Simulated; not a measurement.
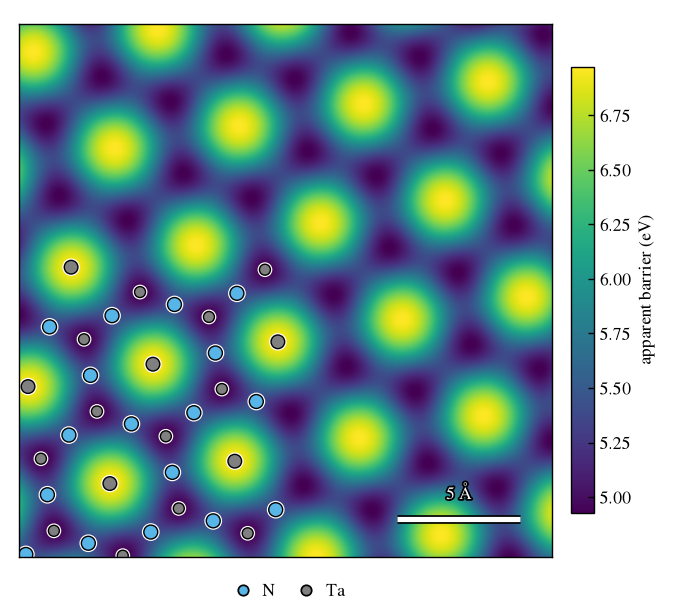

Map of the apparent barrier height, 0.952 eV Å² × (d ln I/dz)², 3.8 Å above TaN(001) (P6/mmm bulk, 8 atomic planes (those closer than 0.6 Å count as one), 10 Å, N3Ta-terminated) at −0.25 V; lighter colours are higher.

The STM signal is simulated in the Tersoff–Hamann approximation. Bias windows are sharp sums over the levels of the k mesh.

The calculation used DFT LDA, scalar-relativistic, plane waves, PAW. Cutoff 420 eV, 15 × 15 k-points, Gaussian smearing 0.05 eV, dipole correction. The slab is a cut without reconstruction beyond its cell, at the source's lattice constants, with its lower half held fixed and the rest relaxed. Its faces differ (N3Ta on top, Ta below), so the slab is asymmetric; states at the Fermi level may come from the unlike faces. No spin polarisation. Spin–orbit coupling is left out; with Ta it can shift levels and gaps. The run warns that the functional's potential is rough in the thin density of the vacuum, where the tip is; weak contrasts and barriers may feel it.

Where is the apparent barrier highest and lowest, and over what range?

It is highest, 7.0 eV, over the top Ta atoms, and lowest, 4.9 eV, over the Ta atoms 1.2 Å below the top plane. The vacuum level lies 5.20 eV above zero bias.

Of two timed runs behind this (inputs of 24 atoms), the shorter took 3.7 min of wall time and the longer 4.6 min, on 4 threads of Arm Neoverse N1. For example: LDA relaxation, 3.7 min. Launch command: `dft run input.yaml --threads 4 --pin off --max-ram 8847MiB --backend cpu --events-out ev --progress --plain --runs-dir out`. The hosts were shared with other jobs. The program was a development build.
